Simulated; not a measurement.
# Foreign atoms in GaP: formation energies and levels

Foreign atoms in GaP (F4̄3m): Lu on a Ga site (Lu_Ga); Ge on a Ga site (Ge_Ga); Ba on a Ga site (Ba_Ga); Pb on a Ga site (Pb_Ga); Sb on a Ga site (Sb_Ga); C on a Ga site (C_Ga). All were run with r²SCAN. Each line is the lowest formation energy of one defect, its slope the charge, its dots the transition levels. Chemical potentials are those of the pure elements.

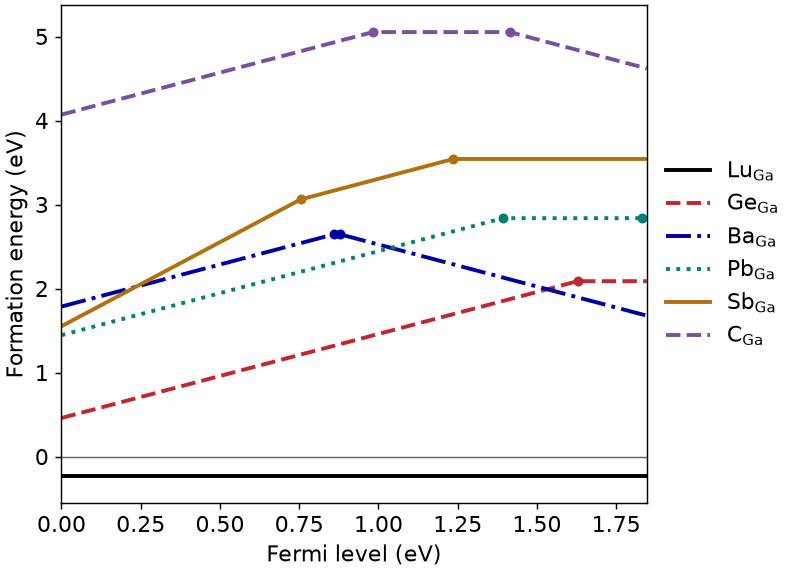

Ge_Ga and Sb_Ga are donors with their level in the gap; Ge_Ga has the shallowest, 0.22 eV below the conduction edge. Ba_Ga and C_Ga can act either way, depending on the Fermi level.

| defect | charge states | transition levels above the valence edge (eV) |
| --- | --- | --- |
| Lu_Ga | 0 to −1 | none, 0 throughout |
| Ge_Ga | +1 to 0 | +1/0 at 1.63 |
| Ba_Ga | +1 to −1 | +1/0 at 0.86 and 0/−1 at 0.88 |
| Pb_Ga | +1 to −1 | +1/0 at 1.39 and 0/−1 at 1.83 |
| Sb_Ga | +2 to −1 | +2/+1 at 0.75 and +1/0 at 1.24 |
| C_Ga | +1 to −1 | +1/0 at 0.98 and 0/−1 at 1.41 |

Charged states carry finite-size corrections of up to 0.92 eV. Levels within about 0.2 eV of a band edge can't be told from shallow ones in a cell of 54 atoms. The gap is 1.85 eV in r²SCAN, as a rule still less than the measured one. Compounds of the foreign elements can set lower chemical potentials, which raises each defect's energy by an amount of its own and leaves its levels alone; so compare slopes and levels rather than heights.

Values given without a source come from calculations.

Measured cost of this study's runs, whether or not they are used above, on shared hosts:

| run | level | formula | atoms | charge | k-mesh | cutoff | hardware | runs | wall time |
| --- | --- | --- | --- | --- | --- | --- | --- | --- | --- |
| relaxation of atoms | r2SCAN, spin-polarised | various | 54 | -1 to +1 | 2×2×2 | 500 eV | 4 threads of Arm Neoverse V1 | 9 | 23 to 53 min each |
| relaxation of atoms | r2SCAN | various | 2 to 54 | -1 to +1 | 2×2×2 to 6×6×6 | 500 eV | 4 threads of Arm Neoverse V1 | 11 | 2.5 s to 30 min each |
| SCF and fields at the nuclei, from a saved state | r2SCAN, spin-polarised | various | 54 | -1 to +1 | 2×2×2 | 500 eV | 4 threads of Arm Neoverse V1 | 9 | 3.4 to 4 min each |
| SCF, from a saved state | r2SCAN | various | 54 | -1 to +1 | 2×2×2 | 500 eV | 4 threads of Arm Neoverse V1 | 9 | 1.8 to 3.2 min each |
| SCF and bands | r2SCAN | GaP | 2 | 0 | 6×6×6 | 500 eV | 4 threads of Arm Neoverse V1 | 4 | 3.8 to 4 s each |
| place-levels (post-processing) | r2SCAN | various | 54 | 0 | – | – | 4 threads of Arm Neoverse V1 | 4 | 0.36 to 0.6 s each |
| SCF, from a saved state | r2SCAN, spin-polarised | Ga26GeP27; BaGa26P27; Ga26P27Pb | 54 | 0 | 2×2×2 | 500 eV | 4 threads of Arm Neoverse V1 | 10 | 6.6 to 8.7 min each |
| relaxation of atoms | r2SCAN, spin-polarised | Ga26SbP27; Ga26P27C | 54 | -1 to +1 | 2×2×2 | 500 eV | 4 threads of Arm Neoverse V2 | 6 | 18 to 46 min each |
| relaxation of atoms | r2SCAN | Ga26SbP27; GaP; Ga26P27C | 2 to 54 | -1 to +2 | 2×2×2 to 6×6×6 | 500 eV | 4 threads of Arm Neoverse V2 | 6 | 2 s to 17 min each |
| SCF and fields at the nuclei, from a saved state | r2SCAN, spin-polarised | Ga26SbP27; Ga26P27C | 54 | -1 to +1 | 2×2×2 | 500 eV | 4 threads of Arm Neoverse V2 | 6 | 2.7 to 3.7 min each |
| SCF, from a saved state | r2SCAN | Ga26SbP27; Ga26P27C | 54 | -1 to +2 | 2×2×2 | 500 eV | 4 threads of Arm Neoverse V2 | 7 | 76 s to 2.3 min each |
| SCF and bands | r2SCAN | GaP | 2 | 0 | 6×6×6 | 500 eV | 4 threads of Arm Neoverse V2 | 2 | 3.2 to 3.7 s each |
| place-levels (post-processing) | r2SCAN | Ga26SbP27; Ga26P27C | 54 | 0 | – | – | 4 threads of Arm Neoverse V2 | 2 | 0.41 to 0.5 s each |
| SCF, from a saved state | r2SCAN, spin-polarised | Ga26P27C | 54 | 0 | 2×2×2 | 500 eV | 4 threads of Arm Neoverse V2 | 4 | 6 to 6.6 min each |

Each time is that of one step. Some steps read the files of earlier runs, which need not all be listed here.
